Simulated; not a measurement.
# O₂: crystal structure

O₂, cubic, space group Fd3̄m (No. 227); a = 4.460 Å. This is the relaxed structure, by RPBE.

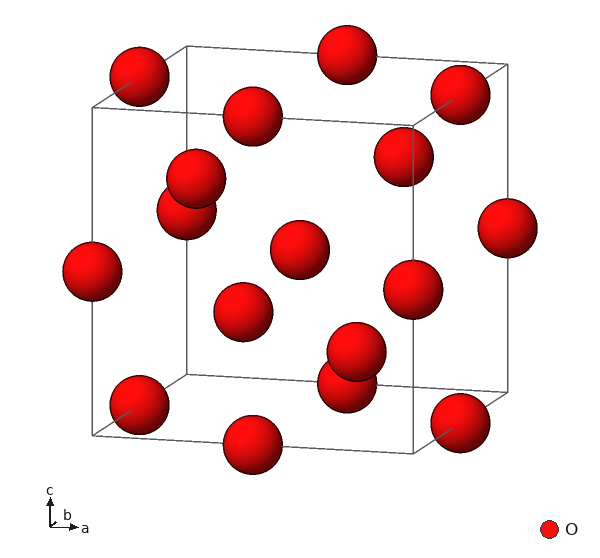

The picture shows more atoms than one cell owns: a corner is shared by eight cells, an edge by four and a face by two. That gives:

| element | place | drawn | share of each | atoms |
| --- | --- | --- | --- | --- |
| O | on an edge | 12 | 1/4 | 3 |
| O | inside | 5 | 1 | 5 |

So the cell holds 8 O.

Its volume is 88.72 Å³ and the atoms in it weigh 127.99 u, so the density is 127.99 × 1.6605 / 88.72 = 2.40 g/cm³.

The run says nothing on whether this crystal structure is the stable one.

The run (cell relaxation, RPBE, O, 2 atoms, k-mesh 16×16×16, cutoff 420 eV) took 8.2 s on 4 threads of Arm Neoverse V2, shared host.
